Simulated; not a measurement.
# Electron–phonon scattering in Cu3Au (Pm-3m), part 2 of 3

Question: is the lattice of Cu3Au (Pm-3m) stable, and if so, what are its coupling constant and resistivity?

DFT PBE, scalar-relativistic, plane waves, PAW; PAW set soft_1.

So far. Step 2 (Relaxation): The largest force is now zero by symmetry and the largest stress component 0.025 GPa, small enough for phonons. The relaxed cell has a = 3.783 Å (conventional setting).

### Step 3. Phonons: q 2×2×2, k 4×4×4

Couplings are defined for a stable lattice alone, so phonons come first.

input.yaml reads:

```yaml
crystal:
  lattice:
    - [3.7827407672, 0.0, 0.0]
    - [0.0, 3.7827407672, 0.0]
    - [0.0, 0.0, 3.7827407672]
  atoms:
    - { symbol: Cu, position: [0.0, 0.5, 0.5] }
    - { symbol: Cu, position: [0.5, 0.0, 0.5] }
    - { symbol: Cu, position: [0.5, 0.5, 0.0] }
    - { symbol: Au, position: [0.0, 0.0, 0.0] }
kpoints:
  mp_grid: { grid: [4, 4, 4] }
hamiltonian:
  xc: pbe
  pseudopotentials: { kind: paw, paw: { folder: soft_1 } }
scf:
  occupations: { method: methfessel_paxton, width: 0.2 }
output:
  eigenvalues: true
phonons:
  method: dfpt
  qmesh: [2, 2, 2]
  temperatures: { t_max: 1000, t_step: 50 }
  qpath:
    path:
      - [[0.0, 0.0, 0.0], [0.0, 0.5, 0.0], [0.5, 0.5, 0.0], [0.0, 0.0, 0.0], [0.5, 0.5, 0.5], [0.0, 0.5, 0.0]]
      - [[0.5, 0.5, 0.5], [0.5, 0.5, 0.0]]
    npoints: 10
```

Command:

```bash
$ dft run input.yaml --threads 4 --pin off --max-ram 12288MiB --backend cpu --events-out ev --progress --plain --runs-dir out
```

Numbers of over 12 decimals in the logs are rounded to 6 here.

Log:

```text
[...]
Crystal: 4 atoms, lattice volume = 54.128 Å³
Basis set: ecut = 420 eV, 1021 PW (Γ), exchange–correlation on 54×54×54 points (8 copies of the dense FFT grid, shifted against one another)
Bands: 46, of which v1, the nominal top of the filled ones, is band 38 counted from 1 (37 counted from 0)
Symmetry: 48 space group operations
k-points: 10 of 64
[...]
SCF iter   1: F=—  HF=-33032.563935 eV  |F-HF|=—  |Δ(HF+E_count)|=         —  Δρ=1.86e-1  dr2=3.23e1  ethr=3.10e-3  ⟨swp⟩=5.7  Hψ=1479  notcnv=0
[...]
SCF iter  14: F=-33026.893662 eV  HF=-33026.893662 eV  |F-HF|=7.28e-12  |Δ(HF+E_count)|=    0.00e0  S|Δr|=    0.00e0  Δρ=5.66e-8  dr2=1.12e-12  ethr=1.00e-12  ⟨swp⟩=10.9  Hψ=2075  notcnv=0
SCF 1 converged in 14 iterations: F = -33026.893662 eV  dr2 = 1.12e-12
[...]
SCF iter   1: F=—  HF=-33026.893658 eV  |F-HF|=—  |Δ(HF+E_count)|=         —  Δρ=4.45e-7  dr2=5.13e-11  ethr=1.44e-8  ⟨swp⟩=3.0  Hψ=2729  notcnv=0
eigensolver tolerance schedule: the retry pair's looser diagonalisation over-reported the residual by 213001.24 of it (diagonalisation noise at 79.82 of the residual, at the tolerance the schedule requests for it); recorded, not acted on — ethr = c·dr2/N_el stays at c = 1.0e-1
[...]
SCF iter   2: F=—  HF=-33026.893662 eV  |F-HF|=—  |Δ(HF+E_count)|=   3.80e-6  S|Δr|=    0.00e0  Δρ=3.07e-7  dr2=2.36e-11  ethr=1.00e-12  ⟨swp⟩=2.8  Hψ=900  notcnv=0
SCF iter   3: F=-33026.893662 eV  HF=-33026.893662 eV  |F-HF|=7.28e-12  |Δ(HF+E_count)|=  7.28e-12  S|Δr|=    0.00e0  Δρ=1.43e-7  dr2=5.51e-12  ethr=1.00e-12  ⟨swp⟩=2.6  Hψ=1147  notcnv=0
SCF 2 converged in 3 iterations: F = -33026.893662 eV  dr2 = 5.51e-12
phonons: the bands overlap, so this run is a metal and interpolates without the dipole-dipole term. If the crystal is really an insulator or semiconductor, its LO-TO splitting is missing
NSCF: frozen V_eff on 10 k-points
[...]
DFPT response loops at q = (0, 0, 0) (fractional): preconditioner auto → Kerker (q_TF=auto, 2.887 Å⁻¹) (partly filled bands, converged f_vac=0.000); β = 1.00, the filter's whole step (`scf.mixing.beta` (0.50) is not read by the response loops under this deck's `scf.mixing.preconditioner`; to damp them name `kerker` or `kerker_dos`, under which they read `scf.mixing.beta`, and type it under 1.00, their step now; both keys bind the ground state too); Broyden in place of MSR1
[...]
SCF converged after 14 iterations
Stability not checked: this state was not tested for a lower state beside it, because cold or Methfessel-Paxton smearing, or corrected tetrahedra, fill the levels in a way that the test cannot read (fill_not_monotonic; see scf.lower_state_search)
Free energy (F): -33026.893662 eV
[...]
Internal energy: -33026.886876 eV  (E = F + TS)
E sigma→0 (E₀):  -33026.891965 eV
Entropy (-TS):   -0.006786 eV (-1.697 meV/atom)
Fermi energy:    17.185264 eV
[...]
--- Band table (eV; the first three rows and the last of 10) ---
  k-point 0: bands = [... 34 lower, 15.7532, 15.7532, 15.7532, 18.3937, 18.3937, 18.3937, 22.9252, 24.3920, ... 4 higher]
  k-point 1: bands = [... 34 lower, 15.4308, 15.6461, 15.7241, 15.7527, 20.0956, 20.0956, 23.6449, 24.1890, ... 4 higher]
  k-point 2: bands = [... 34 lower, 15.1775, 15.2650, 15.6464, 15.7523, 22.8161, 22.8161, 23.5554, 23.5554, ... 4 higher]
  k-point 9: bands = [... 34 lower, 15.5560, 15.5560, 16.1270, 16.1328, 16.1328, 16.1328, 19.4692, 21.0804, ... 4 higher]
--- Phonons (Γ-DFPT): 3 representative perturbations + reference (Σ response iterations 11) ---
  ASR residual: 5.486e-5 → 0.000e0 eV/Å²; symmetrization residual: 1.327e-5 eV/Å²
  ASR residual per site (eV/Å²): 3.32e-5 3.32e-5 3.32e-5 5.49e-5
  Γ frequencies (cm⁻¹): 0.00 0.00 0.00 116.30 116.30 116.30 163.81 163.81 163.81 205.81 205.81 205.81
--- Phonons (arbitrary-q DFPT): 4 irreducible q on the 2×2×2 mesh ---
  q = [0.0000, 0.0000, 0.0000] (star 1, of the zone-centre solve; hermiticity 2.99e-6, symmetrization 5.04e-13): 0.00 0.00 0.00 116.30 116.30 116.30 163.81 163.81 163.81 205.81 205.81 205.81
  q = [0.0000, 0.0000, -0.5000] (star 3, 7 solved perturbations in 171 linear systems a pass and spin channel, the states on 27 of 64 k-point pairs; hermiticity 1.30e-6, symmetrization 5.59e-13): 79.07 79.07 101.89 104.84 104.84 124.22 169.14 173.39 173.39 173.79 181.59 181.59
[...]
sum rule: each row above includes the acoustic sum rule's correction from the zone centre's row sums; it moved no ω² by more than (0.38 cm⁻¹)²
  mesh force constants: q→R imaginary residual 1.81e-17; ASR residual 5.486e-5 → 0.000e0 eV/Å²; symmetrization residual 6.217e-15 eV/Å²
  interpolated dispersion: 62 rows × 12 modes
  density of states and harmonic sums: on the 16×16×16 q-mesh, interpolated from the force constants of a 2×2×2 supercell (no non-analytic term)
  largest difference from the sums on the solved wave vectors: F 9.48e-2 eV, S 1.27e-4 and C_V 3.23e-5 eV/K
  zero-point energy: 0.101271 eV/cell   skipped modes (ω ≤ 0): 3   left out of the sums: 6.10e-5 of the cell's modes: C_V's classical limit lies that fraction below 3 k_B per atom; for a crystal, a wire or a layer, F and S can be off by more, and a phonons.interpolated_qmesh denser along its periods is the remedy for the sampling
```

Wall time 33 s (4 threads of Intel Xeon Platinum 8488C (Sapphire Rapids), shared host); peak memory 0.72 GiB; 1.9 min of CPU time.

This step gave:

```
zero point energy                                                              : 0.1013 eV/cell
share of imaginary modes in the plain interpolation between solved wavevectors : 0
highest frequency, solved or plainly interpolated                              : 220.1 cm⁻¹
Debye temperature (second moment)                                              : 268 K
```

Solved on the 2×2×2 mesh alone; all other wavevectors are interpolated. The phonon branches at the labelled points (cm⁻¹):

| point | branch 1 | branch 2 | branch 3 | branch 4 | branch 9 | branch 10 | branch 11 | branch 12 |
| --- | --- | --- | --- | --- | --- | --- | --- | --- |
| Γ | 0 | 0 | 0 | 116 | 164 | 206 | 206 | 206 |
| X | 79 | 79 | 102 | 105 | 173 | 174 | 182 | 182 |
| M | 75 | 75 | 76 | 106 | 164 | 189 | 189 | 200 |
| Γ | 0 | 0 | 0 | 116 | 164 | 206 | 206 | 206 |
| R | 72 | 72 | 72 | 82 | 177 | 220 | 220 | 220 |
| X | 79 | 79 | 102 | 105 | 173 | 174 | 182 | 182 |
| jump to R | 72 | 72 | 72 | 82 | 177 | 220 | 220 | 220 |
| M | 75 | 75 | 76 | 106 | 164 | 189 | 189 | 200 |

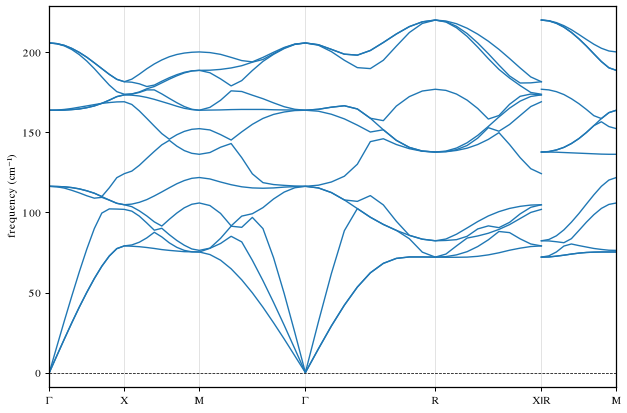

Phonon branches along the path.

Lowest modes at the softest wavevector of the mesh. Modes at q = (0.500, 0.500, 0.500), with each element's share of the kinetic energy:

| mode | frequency (cm⁻¹) | Cu % | Au % |
| --- | --- | --- | --- |
| 1 | 72.1 | 21 | 79 |
| 2 | 72.1 | 21 | 79 |
| 3 | 72.1 | 21 | 79 |
| 4 | 82.3 | 100 | 0 |
| 5 | 82.3 | 100 | 0 |
| 6 | 137.7 | 100 | 0 |

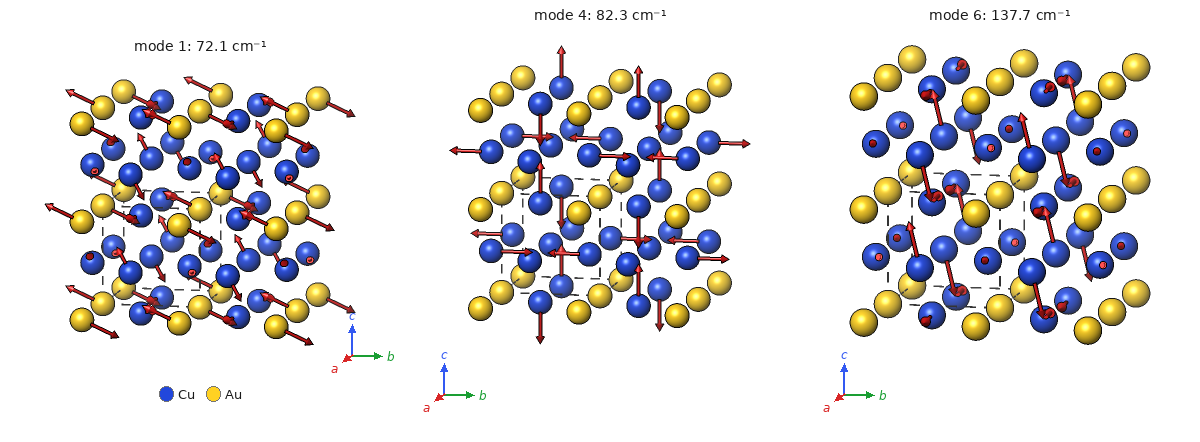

Displacement patterns of modes 1, 4 and 6 at q = (0.500, 0.500, 0.500); arrows are exaggerated. 2×2×2 cells are drawn. Some periodic images of atoms are drawn too.

Among the solved wavevectors the lowest mode, translations apart, is 72.1 cm⁻¹, so these are real on this k mesh.

### Step 4. Resistivity: q 2×2×2, k 4×4×4, scattering 8×8×8

A first run on coarse meshes.

Edit input.yaml of step 3 so:

```diff
@@ -28 +28,6 @@
     npoints: 10
+  electrical_resistivity:
+    mesh: [8, 8, 8]
+    temperatures: [20.0, 50.0, 77.0, 100.0, 150.0, 200.0, 300.0, 400.0, 600.0, 800.0]
+  superconductivity: { mesh: [8, 8, 8], eliashberg_equations: false }
+  electron_occupations: "off"
```

Log:

```text
[...]
Crystal: 4 atoms, lattice volume = 54.128 Å³
Basis set: ecut = 420 eV, 1021 PW (Γ), exchange–correlation on 54×54×54 points (8 copies of the dense FFT grid, shifted against one another)
Bands: 46, of which v1, the nominal top of the filled ones, is band 38 counted from 1 (37 counted from 0)
Symmetry: 48 space group operations
k-points: 10 of 64
[...]
SCF iter   1: F=—  HF=-33032.563935 eV  |F-HF|=—  |Δ(HF+E_count)|=         —  Δρ=1.86e-1  dr2=3.23e1  ethr=3.10e-3  ⟨swp⟩=5.7  Hψ=1479  notcnv=0
[...]
SCF iter  14: F=-33026.893662 eV  HF=-33026.893662 eV  |F-HF|=7.28e-12  |Δ(HF+E_count)|=    0.00e0  S|Δr|=    0.00e0  Δρ=5.66e-8  dr2=1.12e-12  ethr=1.00e-12  ⟨swp⟩=10.9  Hψ=2075  notcnv=0
SCF 1 converged in 14 iterations: F = -33026.893662 eV  dr2 = 1.12e-12
[...]
SCF iter   3: F=-33026.893662 eV  HF=-33026.893662 eV  |F-HF|=7.28e-12  |Δ(HF+E_count)|=  7.28e-12  S|Δr|=    0.00e0  Δρ=1.43e-7  dr2=5.51e-12  ethr=1.00e-12  ⟨swp⟩=2.6  Hψ=1147  notcnv=0
SCF 2 converged in 3 iterations: F = -33026.893662 eV  dr2 = 5.51e-12
[...]
SCF iter   1: F=—  HF=-33032.563935 eV  |F-HF|=—  |Δ(HF+E_count)|=         —  Δρ=1.86e-1  dr2=3.23e1  ethr=3.10e-3  ⟨swp⟩=5.7  Hψ=1479  notcnv=0
[...]
SCF iter  14: F=-33026.893662 eV  HF=-33026.893662 eV  |F-HF|=1.46e-11  |Δ(HF+E_count)|=    0.00e0  S|Δr|=    0.00e0  Δρ=5.69e-8  dr2=1.13e-12  ethr=1.00e-12  ⟨swp⟩=2.0  Hψ=883  notcnv=0
SCF 3 converged in 14 iterations: F = -33026.893662 eV  dr2 = 1.13e-12
[...]
SCF converged after 14 iterations
[...]
Free energy (F): -33026.893662 eV
[...]
Internal energy: -33026.886876 eV  (E = F + TS)
E sigma→0 (E₀):  -33026.891965 eV
Entropy (-TS):   -0.006786 eV (-1.697 meV/atom)
Fermi energy:    17.185264 eV
[...]
--- Band table (eV; the first three rows and the last of 10) ---
  k-point 0: bands = [... 34 lower, 15.7532, 15.7532, 15.7532, 18.3937, 18.3937, 18.3937, 22.9252, 24.3920, ... 4 higher]
  k-point 1: bands = [... 34 lower, 15.4308, 15.6461, 15.7241, 15.7527, 20.0956, 20.0956, 23.6449, 24.1890, ... 4 higher]
  k-point 2: bands = [... 34 lower, 15.1775, 15.2650, 15.6464, 15.7523, 22.8161, 22.8161, 23.5554, 23.5554, ... 4 higher]
  k-point 9: bands = [... 34 lower, 15.5560, 15.5560, 16.1270, 16.1328, 16.1328, 16.1328, 19.4692, 21.0804, ... 4 higher]
[...]
ASR residual: 2.466e-5 → 0.000e0 eV/Å²; symmetrization residual: 3.124e-7 eV/Å²
  ASR residual per site (eV/Å²): 2.47e-5 2.47e-5 2.47e-5 2.06e-5
[...]
--- Phonons (arbitrary-q DFPT): 4 irreducible q on the 2×2×2 mesh ---
[...]
interpolated dispersion: 62 rows × 12 modes
[...]
--- Electrical resistivity: potentials and phonons of a 2×2×2 supercell ---
  scattering by harmonic phonons alone, with no dipole-dipole term; scattering by other electrons, impurities, surfaces and spin disorder is left out, and so is spin–orbit coupling
  the resistivity is that of a variational response, whose dependence on the energy is improved iteratively
  at the Fermi level of each mesh (of a tensor a third of its trace):
           mesh   spin    states/(eV spin)  plasma energy (eV)         λ      λ_tr    ħω_log (meV)
          8×8×8                     0.7268              5.2738    0.1752    0.1966          13.838
          4×4×4                     0.6116              3.6515    0.1640    0.1881          13.991
  resistivity on the deck's mesh, µΩ·cm:
     T (K)       trace/3  mesh converged            xx            yy            zz    lowest order   relaxation time
     20.00     2.0157e-2              no     2.0156e-2     2.0157e-2     2.0157e-2       3.8198e-2         2.2230e-2
     50.00     5.0910e-1              no     5.0910e-1     5.0910e-1     5.0910e-1       6.3734e-1         5.0790e-1
     77.00      1.3057e0              no      1.3057e0      1.3057e0      1.3057e0        1.4691e0          1.2955e0
    100.00      2.0370e0              no      2.0370e0      2.0370e0      2.0370e0        2.2083e0          2.0230e0
    150.00      3.5767e0              no      3.5767e0      3.5767e0      3.5767e0        3.7722e0          3.5593e0
    200.00      5.0312e0              no      5.0312e0      5.0312e0      5.0312e0        5.2688e0          5.0114e0
    300.00      7.7882e0              no      7.7882e0      7.7882e0      7.7882e0        8.1375e0          7.7638e0
    400.00      1.0414e1              no      1.0414e1      1.0414e1      1.0414e1        1.0910e1          1.0389e1
    600.00      1.5341e1              no      1.5341e1      1.5341e1      1.5341e1        1.6277e1          1.5335e1
    800.00      1.9886e1              no      1.9886e1      1.9886e1      1.9886e1        2.1447e1          1.9923e1
  mean free path at 20 K (of a tensor a third of its trace): 10613 nm by what each carries, 6849 by the Fermi surface alone
[...]
the resistivity times a path that all electrons share, by the Fermi surface of the deck's mesh alone (a third of the trace): 1.381e-15 Ω·m²
  not converged in the mesh (λ; λ_tr; the resistivity at 20 K by 81.68 %; the resistivity at 50 K by 104.58 %; the resistivity at 77 K by 102.20 %; the resistivity at 100 K by 101.63 %; the resistivity at 150 K by 101.69 %; the resistivity at 200 K by 102.27 %; the resistivity at 300 K by 103.99 %; the resistivity at 400 K by 106.12 %; the resistivity at 600 K by 111.06 %; the resistivity at 800 K by 116.52 %): betwe [...]
  vibrations of 8 cells: unjudged by the run; compare a larger repeat
  the changes of the potential over all sites missed a rigid shift's by 0.00 % (the site terms' by 0.02 %)
  between the force constants' wavevectors the phonons are obtained by Fourier interpolation alone: phonons.electron_occupations is off
--- Superconductivity: potentials and phonons of a 2×2×2 supercell ---
  pairing by harmonic phonons, in the closed forms alone; spin fluctuations are left out, and so is spin–orbit coupling
           mesh         λ    ħω_log (meV)  μ* declared at (meV)
          8×8×8    0.1752          13.838               15.936
          4×4×4    0.1640          13.991               15.846
  λ by the species' shares of the modes' patterns: Cu 0.1240, Au 0.0512
  transition temperature on the deck's mesh (K), isotropic and anisotropic, restricted to the Fermi surface (FSR) and over the full bandwidth (FBW), and the last with the density of states resolved in a narrower window:
        μ*   McMillan   Allen–Dynes      iso. FSR      iso. FBW    aniso. FSR    aniso. FBW  narrow window
      0.08      0.000         0.000             -             -             -             -              -
      0.10      0.000         0.000             -             -             -             -              -
      0.12      0.000         0.000             -             -             -             -              -
      0.13      0.000         0.000             -             -             -             -              -
      0.14      0.000         0.000             -             -             -             -              -
      0.16          -             -             -             -             -             -              -
      0.20          -             -             -             -             -             -              -
  not judged without the Eliashberg equations: between neighbouring meshes, the two finest first, λ moves by 6.39 %
  vibrations of 8 cells: unjudged by the run; compare a larger repeat
[...]
```

It took 58 s on 4 threads; peak memory 0.95 GiB.

Numbers from this step:

```yaml
resistivity_at_300_k: 7.788 μΩ cm
coupling_constant_lambda: 0.1752
density_of_states_at_the_fermi_level: 0.7268 states/eV a spin and cell
log_mean_phonon_energy_omega_log: 13.84 meV
transport_coupling_constant_lambda_tr: 0.1966, 0.1966, 0.1966 (xx, yy, zz)
drude_plasma_energy: 5.274, 5.274, 5.274 eV (xx, yy, zz)
resistivity_times_mean_free_path: 13.81, 13.81, 13.81 × 10⁻¹⁶ Ω m² (xx, yy, zz)
second_moment_phonon_energy_omega: 15.94 meV
```

The Eliashberg function α²F has structure finer than the step of the table below, so its rows give means over 2 meV, whole bins alone (the curve runs from 0.107 to 27.2 meV). Peaks (meV: height): α²F 9.1: 0.0952, 12.0: 0.168, 13.5: 0.0972, 17.6: 0.0873, 18.9: 0.111, 20.4: 0.167, 24.4: 0.139; α²F tr 9.1: 0.131, 12.0: 0.176, 13.5: 0.117, 17.6: 0.092, 18.9: 0.123, 20.4: 0.195, 24.4: 0.154.

The Eliashberg function α²F by phonon energy; means over each step:

| phonon energy (meV) | α²F | α²F tr |
| --- | --- | --- |
| 2 | 1.3e-4 | 1.0e-4 |
| 4 | 0.00237 | 0.00216 |
| 6 | 0.00747 | 0.00780 |
| 8 | 0.0300 | 0.0380 |
| 10 | 0.0636 | 0.0817 |
| 12 | 0.107 | 0.120 |
| 14 | 0.0617 | 0.0696 |
| 16 | 0.0311 | 0.0226 |
| 18 | 0.0713 | 0.0776 |
| 20 | 0.107 | 0.122 |
| 22 | 0.0429 | 0.0427 |
| 24 | 0.104 | 0.108 |
| 26 | 0.0260 | 0.0307 |

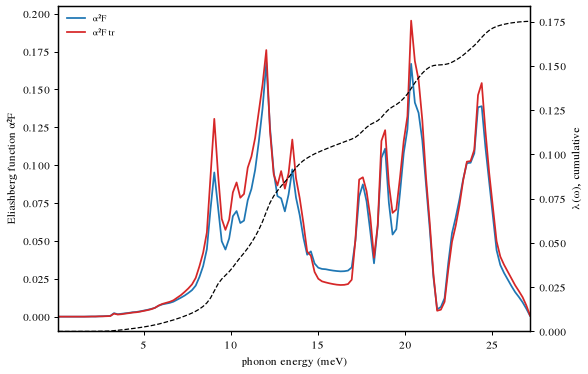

Eliashberg function α²F against phonon energy. The dashed line is the running λ.

By its own test the run is not converged in the mesh. λ = 0.175 and 7.79 μΩ cm at 300 K. The run's own test puts 104 % between its two finest meshes on the component of the resistivity at 300 K that moves most, so it is not converged.

### Step 5. Coupling and resistivity: q 2×2×2, k 6×6×6, scattering 8×8×8

The next rung changes the k mesh of the density and its response; the phonon self-energy between the q points, now taken in.

Edit input.yaml of step 4 so:

```diff
@@ -11,3 +11,3 @@
 kpoints:
-  mp_grid: { grid: [4, 4, 4] }
+  mp_grid: { grid: [6, 6, 6] }
 hamiltonian:
@@ -31,3 +31,2 @@
     temperatures: [20.0, 50.0, 77.0, 100.0, 150.0, 200.0, 300.0, 400.0, 600.0, 800.0]
-  superconductivity: { mesh: [8, 8, 8], eliashberg_equations: false }
-  electron_occupations: "off"
+  superconductivity: { mesh: [8, 8, 8] }
```

Log:

```text
[...]
Crystal: 4 atoms, lattice volume = 54.128 Å³
Basis set: ecut = 420 eV, 1021 PW (Γ), exchange–correlation on 54×54×54 points (8 copies of the dense FFT grid, shifted against one another)
Bands: 46, of which v1, the nominal top of the filled ones, is band 38 counted from 1 (37 counted from 0)
Symmetry: 48 space group operations
k-points: 20 of 216
[...]
not converged in the mesh (λ): between neighbouring meshes, the two finest first, λ moves by 6.98 % and the anisotropic transition temperature over the full bandwidth at μ* = 0.13 by nothing (neither mesh has one); converged means that the two finest part by at most 2.00 % and 5.00 %
  vibrations of 8 cells: unjudged by the run; compare a larger repeat
[...]
[key lines of the parts left out:]
SCF converged after 13 iterations
Free energy (F): -33026.916413 eV
Fermi energy:    17.179218 eV
```

Elapsed: 3.8 min, on 4 threads; peak memory 4.4 GiB.

This step gave:

```yaml
zero_point_energy: 0.1003 eV/cell
highest_frequency_solved_or_plainly_interpolated: 218.4 cm⁻¹
debye_temperature_second_moment: 265 K
resistivity_at_300_k: 8.016 μΩ cm
coupling_constant_lambda: 0.1801
density_of_states_at_the_fermi_level: 0.7333 states/eV a spin and cell
log_mean_phonon_energy_omega_log: 13.49 meV
transport_coupling_constant_lambda_tr: 0.2029, 0.2029, 0.2029 (xx, yy, zz)
drude_plasma_energy: 5.269, 5.269, 5.269 eV (xx, yy, zz)
resistivity_times_mean_free_path: 13.78, 13.78, 13.78 × 10⁻¹⁶ Ω m² (xx, yy, zz)
second_moment_phonon_energy_omega: 15.73 meV
```

Resistivity, by row:

| T (K) | ρ_xx (μΩ cm) | ρ_yy | ρ_zz | ρ by Ziman's lowest order, mean | ρ by relaxation times, mean | within 2 % of the coarser mesh |
| --- | --- | --- | --- | --- | --- | --- |
| 20 | 0.02509 | 0.02509 | 0.02509 | 0.04642 | 0.0279 | no |
| 50 | 0.5383 | 0.5383 | 0.5383 | 0.6743 | 0.5392 | no |
| 77 | 1.36 | 1.36 | 1.36 | 1.536 | 1.354 | no |
| 100 | 2.113 | 2.113 | 2.113 | 2.299 | 2.103 | no |
| 150 | 3.694 | 3.694 | 3.694 | 3.911 | 3.683 | no |
| 200 | 5.187 | 5.187 | 5.187 | 5.454 | 5.176 | no |
| 300 | 8.016 | 8.016 | 8.016 | 8.41 | 8.004 | no |
| 400 | 10.71 | 10.71 | 10.71 | 11.27 | 10.7 | no |
| 600 | 15.76 | 15.76 | 15.76 | 16.8 | 15.77 | no |
| 800 | 20.41 | 20.41 | 20.41 | 22.12 | 20.48 | no |

By its own test the run is not converged in the mesh. λ = 0.180 and 8.02 μΩ cm at 300 K, against 0.175 and 7.79 in the run with q 2×2×2, k 4×4×4, scattering 8×8×8 (+2.8 % and +2.9 %). The run's own test puts 104 % between its two finest meshes on the component of the resistivity at 300 K that moves most, more than that change; on the next coarser mesh the mean ρ changes by +3.0 % between the two runs, against +2.9 % on the finest.

[end of part 2 of 3]

[Logs are printed without paths, hosts, clocks, repeated set-up lines and the standing remarks that a program may print on its own settings, such as how far it seeks lower states.]

[Hosts, paths, dates, database ids (printed as entryN), source tags and the programs' standing remarks are cut or masked in the printed files.]
